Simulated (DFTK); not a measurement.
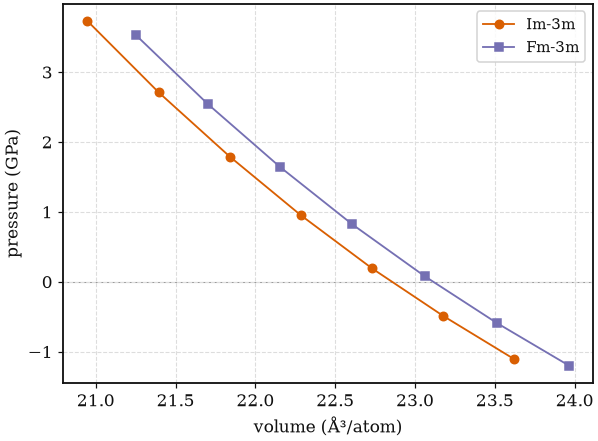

The plot gives the computed pressure against volume, with one curve for each structure, for Mg.

Method: plane-wave DFT, no spin polarisation; energies at scaled volumes of the given cell, shape and fractions fixed, counted from the fit's minimum, third-order Birch-Murnaghan fit (DFTK 0.8.2). Level: PBE.

- occupations: Fermi–Dirac
- smearing width: 0.05 eV
- potentials: dojo.nc.sr.pbe.v0_4_1.standard
- wave cutoff: 1143 eV

Settings that differ: Im-3m: k mesh 11×11×11; Fm-3m: k mesh 10×10×10.

Q: Order the curves by fitted equilibrium volume, smallest first.

A: Im-3m 22.865, Fm-3m 23.132 Å³/atom.

Q: For Im-3m: what does the pressure do across the range?

A: It falls from 3.73 GPa at volume 20.95 Å³/atom to −1.11 GPa at 23.62 Å³/atom, and changes sign near 22.86 Å³/atom.

Of two timed runs behind this (PBE equation of state), the shorter took 4.3 min of wall time and the longer 4.8 min, on one thread of AMD EPYC 9R14 (Zen 4) or AMD EPYC 9R45 (Zen 5). Launch command: `julia --threads=1 run.jl`. The hosts were shared with other jobs.
